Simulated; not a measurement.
# Geometry relaxation, with input and output: EuAgBi (part 1 of 2)

EuAgBi (P6₃/mmc, 6 atoms in the cell), computed with DFT PBE, scalar-relativistic, plane waves, PAW, spin-polarised.

The structure derives from an entry of the Crystallography Open Database. Figures and captions count atoms from 1; the log counts them from 0 in places.

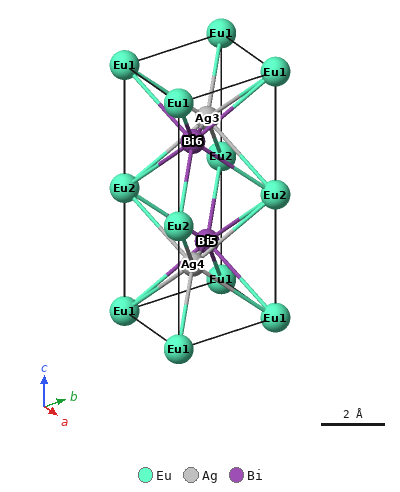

*The structure as given in the input (ball-and-stick view of the cell of the calculation, seen slightly off an axis; atoms are numbered from 1 in the order of the input). An atom can appear more than once, as a periodic image.*

Summary

- outcome: converged
- space group (tolerance 0.01 Å): P6₃/mmc (194)
- electrons treated: 102
- free energy: −57510.7243 eV
- Fermi energy: 12.116 eV
- gap on the k-point mesh: none (metallic)
- net moment of the cell: 13.99 μB
- integrated absolute moment: 14.28 μB
- pressure: −0.02 GPa
- final volume: 173.11 Å³
- largest force (length of the vector) at the end: under 0.001 eV/Å
- final cell: a = 4.945 Å, b = 4.945 Å, c = 8.174 Å, α = 90.00°, β = 90.00°, γ = 120.00°
- hardware: 8 threads of Arm Neoverse V1, 24 GiB of memory available, shared host
- wall time: 49 s (CPU time 5.9 min)
- peak memory: 1.3 GiB

Notes

The electronic state found may not be the lowest one. Spin–orbit coupling is left out, which matters for Bi.

Input file
```yaml
crystal:
  lattice:
    - [4.89320432, 0.0, 0.0]
    - [-2.44660216, 4.23763925, 0.0]
    - [0.0, 0.0, 8.16603966]
  atoms:
    - { symbol: Eu, position: [0.0, 0.0, 0.0], spin: 7.56 }
    - { symbol: Eu, position: [0.0, 0.0, 0.5], spin: 7.56 }
    - { symbol: Ag, position: [0.3333333333, 0.6666666667, 0.75] }
    - { symbol: Ag, position: [0.6666666667, 0.3333333333, 0.25] }
    - { symbol: Bi, position: [0.3333333333, 0.6666666667, 0.25] }
    - { symbol: Bi, position: [0.6666666667, 0.3333333333, 0.75] }
basis:
  ecutwfc: 420
kpoints:
  mp_grid: { grid: [9, 9, 4] }
hamiltonian:
  xc: pbe
scf:
  occupations: { method: gaussian, width: 0.05 }
  lower_state_search: "off"
output:
  forces: true
  stress: true
  eigenvalues: true
  populations: true
  hubbard: { sites: [{ species: Eu, l: f }] }
magnetization:
  spin_polarized: true
relax:
  adjacent_minimum: "off"
  f_tol: 0.005
  max_steps: 80
  cell: { stress_tol: 0.05 }
```

Launch command:
```bash
dft run input.yaml --threads 8 --pin off --max-ram 14336MiB --backend cpu --events-out ev --progress --plain --runs-dir out
```

Log
```
Eu: projections on atomic orbitals take those of the free atom [Kr 4d10] 4f7 5s2 5p6 5d0 6s2, of charge +0.00 (hamiltonian.pseudopotentials.projection_atoms); the dataset's partial waves leave at most 1.0e-3 of an orbital's norm unspanned inside its sphere
Engine: dft, aarch64-unknown-linux-gnu
Pseudopotentials: kind: paw
Pseudopotential: Eu, paw, valence charge 17, recommended cutoff 420 eV (normal), Eu.paw
Pseudopotential: Ag, paw, valence charge 19, recommended cutoff 420 eV (normal), Ag.paw
Pseudopotential: Bi, paw, valence charge 15, recommended cutoff 420 eV (normal), Bi.paw
Functional definition: PBE
  parameter kappa = 0.804
  parameter beta = 0.06672455060314922
  exchange = pbe_x(kappa = kappa, mu = beta*pi^2/3)
  correlation = pbe_c(beta = beta)
Crystal: 6 atoms, lattice volume = 169.328 Å³
Basis set: ecut = 420 eV, 3333 PW (Γ), exchange–correlation on 72×72×120 points (8 copies of the dense FFT grid, shifted against one another)
Bands: 71, of which v1, the nominal top of the filled ones, is band 51 counted from 1 (50 counted from 0)
Symmetry: 24 space group operations
Space group: P63/mmc (ITA 194), of the structure as read, at distance tolerance 5.5e-5 Å
Magnetic group: BNS 194.263 (UNI 1493), of the structure as read, at distance tolerance 5.5e-5 Å
k-points: 36 of 324
Non-local potential: Eu, projectors of the file, l = 0: 3, l = 1: 2, l = 2: 2, l = 3: 3
Non-local potential: Ag, projectors of the file, l = 0: 3, l = 1: 2, l = 2: 2, l = 3: 1
Non-local potential: Bi, projectors of the file, l = 0: 2, l = 1: 2, l = 2: 2, l = 3: 2
PAW form: soft (Blöchl's): semilocal exchange-correlation on the pseudo side does not see the compensation charge
PAW one-centre angular grid: Eu, 590 points (default); XC on 64 Gauss nodes
PAW one-centre angular grid: Ag, 590 points (default); XC on 64 Gauss nodes
PAW one-centre angular grid: Bi, 590 points (default); XC on 64 Gauss nodes
Initial density: superposition of atomic densities (chi_scale 0.1, normalization cell)
Starting moments: Σ|m| = 15.12 μB on 2 of 6 sites
Initial wavefunctions: pseudopotential atomic-orbital guess
Functional: x = pbe(κ = 0.804, μ = 0.2195149727645171), c = pbe(β = 0.06672455060314922)
SCF iter   1: F=—  HF=-57508.131533 eV  |F-HF|=—  |Δ(HF+E_count)|=         —  Δρ=2.15e-1 (↑2.15e-1 ↓1.56e-1)  dr2=1.28e1  dr2_m=5.24e1  M=14.246 μB ∫|m|=15.019 μB  β_m=1.00  ethr=3.10e-3  ⟨swp⟩=5.7  Hψ=16603  notcnv=0  defer=7
preconditioner: auto → Kerker (q_TF=auto, 2.507 Å⁻¹)  [metal: Δε(μ)=0.006 eV  Ē_g=12.793 eV  σ=0.050 eV  W_gap=0.07  n_scr=36 (ndim 8)  ℏωp=25.8 eV  f_vac=0.000  D(μ)=1.58/eV (n_scr^D=2)]
spin=Collinear: Kerker preconditioning applied to the charge; magnetization (m = ρ↑ − ρ↓) channel mixes plain (no charge-response kernel on spin).
SCF iter   2: F=—  HF=-57493.914211 eV  |F-HF|=—  |Δ(HF+E_count)|=    1.42e1  Δρ=4.09e-2 (↑4.09e-2 ↓2.23e-2)  dr2=2.24e0  dr2_m=1.29e0  M=14.034 μB ∫|m|=14.545 μB  β_m=1.00  ethr=3.10e-3  ⟨swp⟩=3.2  Hψ=12261  notcnv=0  defer=484
preconditioner: auto → Resta (q_TF=auto, 2.507 Å⁻¹)  ε∞=4.8  [insulator: Δε(μ)=0.059 eV  Ē_g=13.294 eV  σ=0.050 eV  W_gap=0.58  n_scr=36 (ndim 8)  ℏωp=25.8 eV  f_vac=0.000  D(μ)=0.59/eV (n_scr^D=2)  ε∞_Penn≈4.8]
spin=Collinear: Resta preconditioning applied to the charge; magnetization (m = ρ↑ − ρ↓) channel mixes plain (no charge-response kernel on spin).
SCF iter   3: F=—  HF=-57499.014894 eV  |F-HF|=—  |Δ(HF+E_count)|=    5.10e0  Δρ=7.98e-3 (↑7.98e-3 ↓5.72e-3)  dr2=3.03e-1  dr2_m=1.34e-2  M=14.011 μB ∫|m|=14.349 μB  β_m=1.00  ethr=2.20e-3  ⟨swp⟩=3.7  Hψ=12025  notcnv=0  defer=481
SCF iter   4: F=—  HF=-57504.340676 eV  |F-HF|=—  |Δ(HF+E_count)|=    5.33e0  Δρ=5.49e-3 (↑5.49e-3 ↓4.35e-3)  dr2=4.07e-2  dr2_m=2.53e-2  M=13.987 μB ∫|m|=14.273 μB  β_m=0.30  ethr=2.97e-4  ⟨swp⟩=3.8  Hψ=11019  notcnv=0  defer=493
SCF iter   5: F=—  HF=-57508.138309 eV  |F-HF|=—  |Δ(HF+E_count)|=    3.80e0  Δρ=5.40e-3 (↑1.90e-3 ↓5.40e-3)  dr2=1.84e-2  dr2_m=1.96e-2  M=13.998 μB ∫|m|=14.282 μB  β_m=1.00  ethr=3.99e-5  ⟨swp⟩=2.8  Hψ=11035  notcnv=0  defer=484
SCF iter   6: F=—  HF=-57509.664282 eV  |F-HF|=—  |Δ(HF+E_count)|=    1.53e0  Δρ=1.96e-2 (↑1.96e-2 ↓1.63e-3)  dr2=5.40e-1  dr2_m=1.68e-1  M=13.874 μB ∫|m|=14.094 μB  β_m=0.30  ethr=1.81e-5  ⟨swp⟩=4.1  Hψ=11429  notcnv=0  defer=498
SCF iter   7: F=—  HF=-57510.160647 eV  |F-HF|=—  |Δ(HF+E_count)|=   4.96e-1  Δρ=1.34e-3 (↑7.38e-4 ↓1.34e-3)  dr2=2.25e-3  dr2_m=1.10e-3  M=13.987 μB ∫|m|=14.258 μB  β_m=1.00  ethr=1.81e-5  ⟨swp⟩=3.5  Hψ=10082  notcnv=0  defer=494
SCF iter   8: F=—  HF=-57510.464178 eV  |F-HF|=—  |Δ(HF+E_count)|=   3.04e-1  Δρ=9.20e-3 (↑9.20e-3 ↓4.03e-4)  dr2=1.43e-1  dr2_m=3.08e-2  M=13.958 μB ∫|m|=14.200 μB  β_m=0.30  ethr=2.21e-6  ⟨swp⟩=3.8  Hψ=11880  notcnv=0  defer=494
SCF iter   9: F=—  HF=-57510.574148 eV  |F-HF|=—  |Δ(HF+E_count)|=   1.10e-1  Δρ=8.22e-4 (↑7.62e-4 ↓8.22e-4)  dr2=3.63e-3  dr2_m=1.59e-4  M=13.988 μB ∫|m|=14.262 μB  β_m=1.00  ethr=2.21e-6  ⟨swp⟩=2.9  Hψ=9389  notcnv=0  defer=492
SCF iter  10: F=—  HF=-57510.639400 eV  |F-HF|=—  |Δ(HF+E_count)|=   6.53e-2  Δρ=1.22e-3 (↑1.22e-3 ↓3.47e-4)  dr2=1.14e-3  dr2_m=9.39e-4  M=13.998 μB ∫|m|=14.282 μB  β_m=1.00  ethr=2.21e-6  ⟨swp⟩=2.0  Hψ=8815  notcnv=0  defer=492
SCF iter  11: F=—  HF=-57510.671894 eV  |F-HF|=—  |Δ(HF+E_count)|=   3.25e-2  Δρ=6.62e-4 (↑6.62e-4 ↓2.10e-4)  dr2=9.94e-4  dr2_m=1.08e-4  M=13.997 μB ∫|m|=14.278 μB  β_m=1.00  ethr=1.12e-6  ⟨swp⟩=2.3  Hψ=7394  notcnv=0  defer=492
SCF iter  12: F=—  HF=-57510.690402 eV  |F-HF|=—  |Δ(HF+E_count)|=   1.85e-2  Δρ=1.62e-4 (↑1.62e-4 ↓1.54e-4)  dr2=6.17e-7  dr2_m=3.86e-5  M=13.994 μB ∫|m|=14.271 μB  β_m=0.30  ethr=9.74e-7  ⟨swp⟩=2.5  Hψ=8702  notcnv=0  defer=492
Mixer restart at iter 12: flushing history
spin-set hold released at iteration 12 (site moments contracting): the magnetisation degrees of freedom join the quasi-Newton model from the next iteration; the mixer history was flushed
SCF iter  13: F=—  HF=-57510.698812 eV  |F-HF|=—  |Δ(HF+E_count)|=   8.41e-3  Δρ=1.85e-4 (↑1.11e-4 ↓1.85e-4)  dr2=8.28e-5  dr2_m=1.46e-5  M=13.995 μB ∫|m|=14.272 μB  β_m=0.65  ethr=6.05e-10  ⟨swp⟩=3.5  Hψ=11447  notcnv=0  defer=492
SCF iter  14: F=—  HF=-57510.708911 eV  |F-HF|=—  |Δ(HF+E_count)|=   1.01e-2  Δρ=2.57e-3 (↑2.57e-3 ↓9.22e-5)  dr2=9.98e-3  dr2_m=2.67e-3  M=13.982 μB ∫|m|=14.250 μB  β_m=0.41  ethr=6.05e-10  ⟨swp⟩=4.8  Hψ=16631  notcnv=0  defer=497
SCF iter  15: F=—  HF=-57510.707521 eV  |F-HF|=—  |Δ(HF+E_count)|=   1.39e-3  Δρ=5.09e-4 (↑5.09e-4 ↓1.07e-4)  dr2=2.60e-4  dr2_m=1.45e-4  M=13.992 μB ∫|m|=14.267 μB  β_m=0.70  ethr=6.05e-10  ⟨swp⟩=4.4  Hψ=14514  notcnv=0  defer=497
SCF iter  16: F=—  HF=-57510.707507 eV  |F-HF|=—  |Δ(HF+E_count)|=   1.50e-5  Δρ=2.45e-4 (↑2.45e-4 ↓3.56e-5)  dr2=7.09e-5  dr2_m=3.00e-5  M=13.993 μB ∫|m|=14.269 μB  β_m=0.85  ethr=6.05e-10  ⟨swp⟩=3.0  Hψ=8435  notcnv=0  defer=497
SCF iter  17: F=—  HF=-57510.707507 eV  |F-HF|=—  |Δ(HF+E_count)|=   5.97e-7  Δρ=1.03e-5 (↑1.03e-5 ↓1.90e-6)  dr2=1.76e-7  dr2_m=4.31e-8  M=13.994 μB ∫|m|=14.271 μB  β_m=0.75  ethr=6.05e-10  ⟨swp⟩=2.9  Hψ=8401  notcnv=0  defer=497
iter 18 did not close the SCF: its close was put off until two iterations running show no level that it waits for move by more than its bar (scf_convergence_deferred on its scf_iter line)
SCF iter  18: F=-57510.707507 eV  HF=-57510.707507 eV  |F-HF|=6.11e-9  |Δ(HF+E_count)|=   2.12e-8  Δρ=1.83e-6 (↑1.83e-6 ↓1.30e-6)  dr2=1.06e-8  dr2_m=8.56e-10  M=13.994 μB ∫|m|=14.271 μB  β_m=0.74  ethr=9.80e-11  ⟨swp⟩=12.4  Hψ=25737  notcnv=0
iter 19 did not close the SCF: its close was put off until two iterations running show no level that it waits for move by more than its bar (scf_convergence_deferred on its scf_iter line)
SCF iter  19: F=-57510.707507 eV  HF=-57510.707507 eV  |F-HF|=2.60e-9  |Δ(HF+E_count)|=  2.62e-10  Δρ=1.08e-6 (↑1.08e-6 ↓5.85e-7)  dr2=3.78e-9  dr2_m=2.83e-10  M=13.994 μB ∫|m|=14.271 μB  β_m=0.81  ethr=1.04e-11  ⟨swp⟩=2.0  Hψ=15065  notcnv=0
SCF iter  20: F=-57510.707507 eV  HF=-57510.707507 eV  |F-HF|=1.46e-11  |Δ(HF+E_count)|=  4.37e-11  Δρ=1.90e-7 (↑1.90e-7 ↓6.06e-8)  dr2=5.68e-11  dr2_m=1.82e-11  M=13.994 μB ∫|m|=14.271 μB  ethr=3.71e-12  ⟨swp⟩=1.5  Hψ=11986  notcnv=0
SCF 1 converged in 20 iterations: F = -57510.707507 eV  dr2 = 5.68e-11
  greatest PAW one-centre occupation: 1.000 electrons in one spin orbital (limit 2), on the Ag atom at site 3 (counted from 0), in its partial waves of l = 0
relax step   1: F+E_penalty+E_count = -57510.70750708 eV  Δ(F+E_penalty+E_count) = +0.000e0 eV  max|allowed force component| = 3.146e-16 eV/Å  Δτ_max = 0.0000 Å  P = +1.190 GPa  Ω = 169.328 Å³  (20 SCF iters, dr2 threshold 1.00e-7 eV, accepted)
Crystal: 6 atoms, lattice volume = 174.179 Å³
Basis set: ecut = 420 eV, 3405 PW (Γ), exchange–correlation on 72×72×120 points (8 copies of the dense FFT grid, shifted against one another)
Initial density: handed on by an earlier stage of this run
Starting moments: Σ|m| = 15.12 μB on 2 of 6 sites; this step starts from the density that it was given
Initial wavefunctions: those handed on with the density
iter 1 solved again at ethr=3.68e-5 eV; its pass at ethr=3.10e-3 eV (dr2=3.75e-2 eV) is discarded
SCF iter   1: F=—  HF=-57510.716390 eV  |F-HF|=—  |Δ(HF+E_count)|=         —  Δρ=5.47e-3 (↑5.47e-3 ↓3.37e-3)  dr2=3.78e-2  dr2_m=2.80e-2  M=13.961 μB ∫|m|=14.228 μB  β_m=0.30  ethr=3.68e-5  ⟨swp⟩=1.7  Hψ=22234  notcnv=0
preconditioner: auto → Kerker (q_TF=auto, 2.496 Å⁻¹)  [metal: Δε(μ)=0.008 eV  Ē_g=14.007 eV  σ=0.050 eV  W_gap=0.09  n_scr=36 (ndim 8)  ℏωp=25.5 eV  f_vac=0.000  D(μ)=1.49/eV (n_scr^D=2)]
spin=Collinear: Kerker preconditioning applied to the charge; magnetization (m = ρ↑ − ρ↓) channel mixes plain (no charge-response kernel on spin).
SCF iter   2: F=—  HF=-57510.717240 eV  |F-HF|=—  |Δ(HF+E_count)|=   8.50e-4  Δρ=2.42e-3 (↑2.01e-3 ↓2.42e-3)  dr2=7.63e-3  dr2_m=6.65e-3  M=13.981 μB ∫|m|=14.261 μB  β_m=0.35  ethr=3.68e-5  ⟨swp⟩=2.1  Hψ=7240  notcnv=0
SCF iter   3: F=—  HF=-57510.719215 eV  |F-HF|=—  |Δ(HF+E_count)|=   1.98e-3  Δρ=2.31e-3 (↑2.31e-3 ↓1.62e-3)  dr2=5.90e-3  dr2_m=5.77e-3  M=13.974 μB ∫|m|=14.250 μB  β_m=0.45  ethr=7.48e-6  ⟨swp⟩=2.0  Hψ=7559  notcnv=0
SCF iter   4: F=—  HF=-57510.721034 eV  |F-HF|=—  |Δ(HF+E_count)|=   1.82e-3  Δρ=4.03e-4 (↑3.20e-4 ↓4.03e-4)  dr2=5.01e-4  dr2_m=1.00e-4  M=13.984 μB ∫|m|=14.268 μB  β_m=0.59  ethr=5.78e-6  ⟨swp⟩=2.0  Hψ=7221  notcnv=0
SCF iter   5: F=—  HF=-57510.721013 eV  |F-HF|=—  |Δ(HF+E_count)|=   2.08e-5  Δρ=2.22e-4 (↑2.22e-4 ↓8.42e-5)  dr2=1.34e-4  dr2_m=1.81e-5  M=13.985 μB ∫|m|=14.272 μB  β_m=0.79  ethr=4.92e-7  ⟨swp⟩=2.2  Hψ=8463  notcnv=0
SCF iter   6: F=—  HF=-57510.720994 eV  |F-HF|=—  |Δ(HF+E_count)|=   1.93e-5  Δρ=9.59e-5 (↑9.59e-5 ↓2.52e-5)  dr2=2.42e-5  dr2_m=3.40e-6  M=13.984 μB ∫|m|=14.271 μB  β_m=0.90  ethr=1.32e-7  ⟨swp⟩=2.0  Hψ=6846  notcnv=0
SCF iter   7: F=—  HF=-57510.720993 eV  |F-HF|=—  |Δ(HF+E_count)|=   6.52e-7  Δρ=4.72e-5 (↑4.72e-5 ↓1.38e-5)  dr2=7.64e-6  dr2_m=7.16e-7  M=13.984 μB ∫|m|=14.272 μB  β_m=0.95  ethr=2.37e-8  ⟨swp⟩=1.2  Hψ=5310  notcnv=0
SCF iter   8: F=—  HF=-57510.720992 eV  |F-HF|=—  |Δ(HF+E_count)|=   9.89e-7  Δρ=2.23e-5 (↑2.23e-5 ↓3.55e-6)  dr2=8.34e-7  dr2_m=1.98e-7  M=13.985 μB ∫|m|=14.273 μB  β_m=0.97  ethr=7.49e-9  ⟨swp⟩=2.1  Hψ=6717  notcnv=0
SCF iter   9: F=-57510.720992 eV  HF=-57510.720992 eV  |F-HF|=2.63e-7  |Δ(HF+E_count)|=  6.18e-10  Δρ=1.20e-5 (↑1.20e-5 ↓1.69e-6)  dr2=2.72e-7  dr2_m=5.58e-8  M=13.985 μB ∫|m|=14.273 μB  ethr=5.88e-10  ⟨swp⟩=6.3  Hψ=19989  notcnv=0
SCF 2 converged in 9 iterations: F = -57510.720992 eV  dr2 = 2.72e-7
relax step   2: F+E_penalty+E_count = -57510.72099170 eV  Δ(F+E_penalty+E_count) = -1.348e-2 eV  max|allowed force component| = 1.696e-17 eV/Å  Δτ_max = 0.0000 Å  P = -0.325 GPa  Ω = 174.179 Å³  energy of the carried Pulay correction = -1.960e-3 eV  (9 SCF iters, dr2 threshold 6.00e-7 eV, accepted)
Crystal: 6 atoms, lattice volume = 173.110 Å³
Basis set: ecut = 420 eV, 3369 PW (Γ), exchange–correlation on 72×72×120 points (8 copies of the dense FFT grid, shifted against one another)
iter 1 solved again at ethr=1.28e-6 eV; its pass at ethr=3.10e-3 eV (dr2=1.30e-3 eV) is discarded
SCF iter   1: F=—  HF=-57510.722727 eV  |F-HF|=—  |Δ(HF+E_count)|=         —  Δρ=1.16e-3 (↑1.16e-3 ↓7.27e-4)  dr2=1.68e-3  dr2_m=1.26e-3  M=13.991 μB ∫|m|=14.281 μB  β_m=0.30  ethr=1.28e-6  ⟨swp⟩=2.1  Hψ=21311  notcnv=0
preconditioner: auto → Kerker (q_TF=auto, 2.498 Å⁻¹)  [metal: Δε(μ)=0.010 eV  Ē_g=13.974 eV  σ=0.050 eV  W_gap=0.12  n_scr=36 (ndim 8)  ℏωp=25.6 eV  f_vac=0.000  D(μ)=1.43/eV (n_scr^D=2)]
spin=Collinear: Kerker preconditioning applied to the charge; magnetization (m = ρ↑ − ρ↓) channel mixes plain (no charge-response kernel on spin).
SCF iter   2: F=—  HF=-57510.722749 eV  |F-HF|=—  |Δ(HF+E_count)|=   2.22e-5  Δρ=5.19e-4 (↑4.44e-4 ↓5.19e-4)  dr2=3.28e-4  dr2_m=3.22e-4  M=13.988 μB ∫|m|=14.275 μB  β_m=0.37  ethr=1.28e-6  ⟨swp⟩=2.0  Hψ=6928  notcnv=0
SCF iter   3: F=—  HF=-57510.722744 eV  |F-HF|=—  |Δ(HF+E_count)|=   5.05e-6  Δρ=5.00e-4 (↑5.00e-4 ↓3.27e-4)  dr2=2.74e-4  dr2_m=2.54e-4  M=13.989 μB ∫|m|=14.277 μB  β_m=0.42  ethr=3.21e-7  ⟨swp⟩=2.0  Hψ=7231  notcnv=0
SCF iter   4: F=—  HF=-57510.722813 eV  |F-HF|=—  |Δ(HF+E_count)|=   6.89e-5  Δρ=8.68e-5 (↑7.02e-5 ↓8.68e-5)  dr2=2.37e-5  dr2_m=4.24e-6  M=13.987 μB ∫|m|=14.273 μB  β_m=0.56  ethr=2.68e-7  ⟨swp⟩=2.1  Hψ=7227  notcnv=0
SCF iter   5: F=—  HF=-57510.722817 eV  |F-HF|=—  |Δ(HF+E_count)|=   4.05e-6  Δρ=4.47e-5 (↑4.47e-5 ↓2.00e-5)  dr2=6.00e-6  dr2_m=6.91e-7  M=13.987 μB ∫|m|=14.273 μB  β_m=0.78  ethr=2.33e-8  ⟨swp⟩=2.2  Hψ=8552  notcnv=0
SCF iter   6: F=—  HF=-57510.722816 eV  |F-HF|=—  |Δ(HF+E_count)|=   8.96e-7  Δρ=1.73e-5 (↑1.73e-5 ↓5.38e-6)  dr2=9.02e-7  dr2_m=1.12e-7  M=13.987 μB ∫|m|=14.273 μB  β_m=0.89  ethr=5.88e-9  ⟨swp⟩=2.0  Hψ=6985  notcnv=0
SCF iter   7: F=-57510.722816 eV  HF=-57510.722816 eV  |F-HF|=3.10e-7  |Δ(HF+E_count)|=   2.65e-9  Δρ=1.03e-5 (↑1.03e-5 ↓2.70e-6)  dr2=3.40e-7  dr2_m=3.28e-8  M=13.987 μB ∫|m|=14.272 μB  ethr=4.20e-10  ⟨swp⟩=6.0  Hψ=19393  notcnv=0
SCF 3 converged in 7 iterations: F = -57510.722816 eV  dr2 = 3.40e-7
relax step   3: F+E_penalty+E_count = -57510.72281593 eV  Δ(F+E_penalty+E_count) = -1.824e-3 eV  max|allowed force component| = 6.785e-17 eV/Å  Δτ_max = 0.0000 Å  P = -0.018 GPa  Ω = 173.110 Å³  energy of the carried Pulay correction = -1.537e-3 eV  (7 SCF iters, dr2 threshold 4.29e-7 eV, accepted)
Initial wavefunctions: pseudopotential atomic-orbital guess (no wavefunctions were taken with the density)
iter 1 solved again at ethr=1.22e-7 eV; its pass at ethr=3.10e-3 eV (dr2=1.24e-4 eV) is discarded
```
